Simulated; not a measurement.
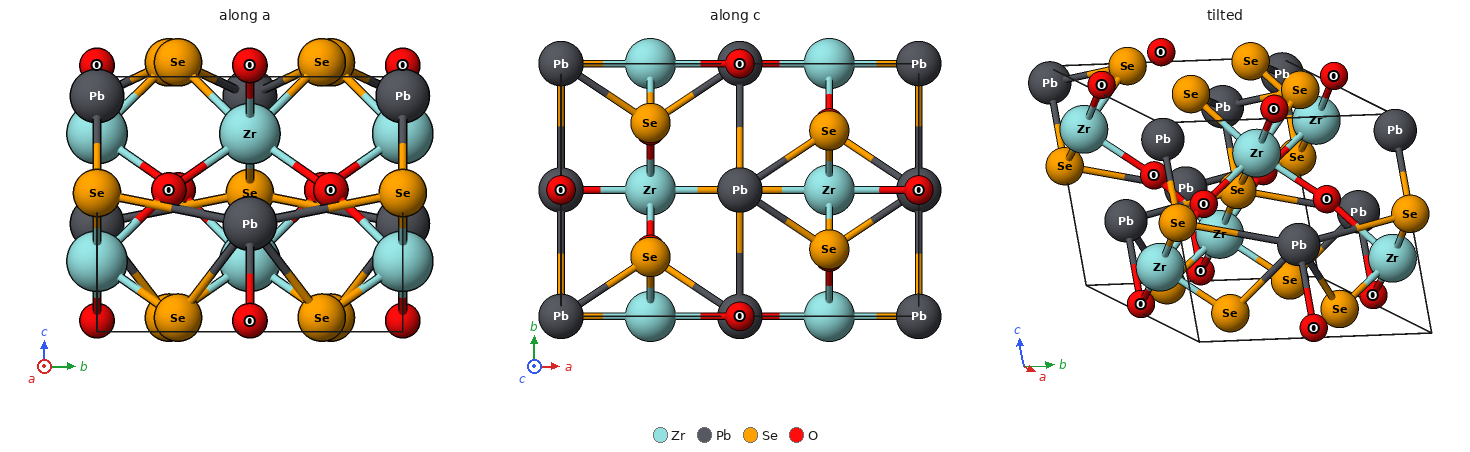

Ball-and-stick representation of a periodic structure, projected along the a axis, along the c axis and slightly off an axis. Thin lines show the conventional unit cell, with boundary atoms drawn in all their periodic places. Cell: a = 11.689 Å, b = 6.670 Å, c = 6.897 Å, α = 90.00°, β = 126.16°, γ = 90.00°.

Describe the crystal.

- The material is Zr2Pb2Se3O3.
- Its lattice is base-centred monoclinic, its space group Cm (No. 8).
- One cell contains 4 Zr, 4 Pb, 6 Se, 6 O, 20 atoms in all.
- Neighbours within bonding distance: Zr 6, Pb 3 to 5 (mean 4.0), Se 4 to 5 (mean 4.3) and O 2 to 3 (mean 2.3).

Provenance: a structure listed in the Materials Project, with elements exchanged, so it need not be a known form of the compound. Earlier steps of the study, as a rule a relaxation of our own, may have changed the cell and positions, so they can lie some per cent off the listed ones. It was set up as input for a calculation with the program.

Timing: the PBE cell relaxation behind this (10 atoms in its input) was stopped at its time limit after 74 s of wall time on 2 threads of Arm Neoverse V2, with a peak memory of 1.6 GiB. The host was shared, and the program was a development build.
